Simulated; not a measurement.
# Heat capacity of MgO from its phonons

Periclase (MgO), cubic, space group Fm3̄m (No. 225), with a = 4.159 Å. The phonons behind the curve were computed with LDA by density-functional perturbation theory on 4 × 4 × 4 wavevectors, at the computed lattice constants.

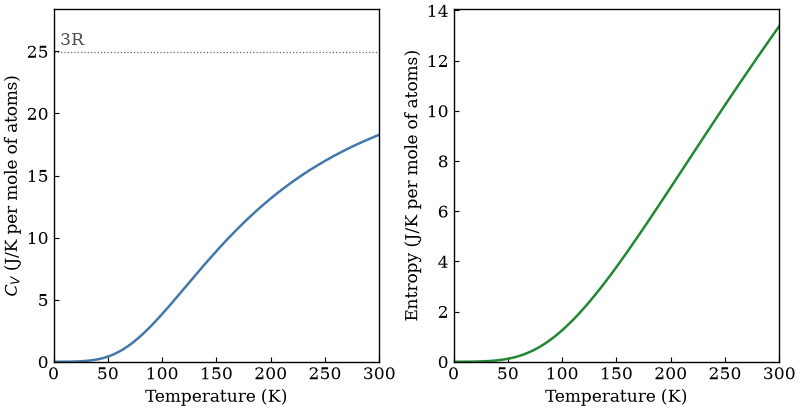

At 300 K the heat capacity is 18.3 J/K per mole of atoms, 73 % of the classical 3R = 24.9. Half of 3R is reached at 191 K. The highest phonon frequency is 715 cm⁻¹, which corresponds to 1029 K: far below that temperature the stiffest modes are hardly excited. The vibrational entropy at 300 K is 13.4 J/K per mole of atoms. All of this is harmonic, at constant volume.

The run (DFPT phonons, LDA, MgO, 2 atoms, k-mesh 8×8×8, cutoff 420 eV, q-mesh 4×4×4) took 17 s on 4 threads of Intel Xeon Platinum 8488C (Sapphire Rapids), shared host.
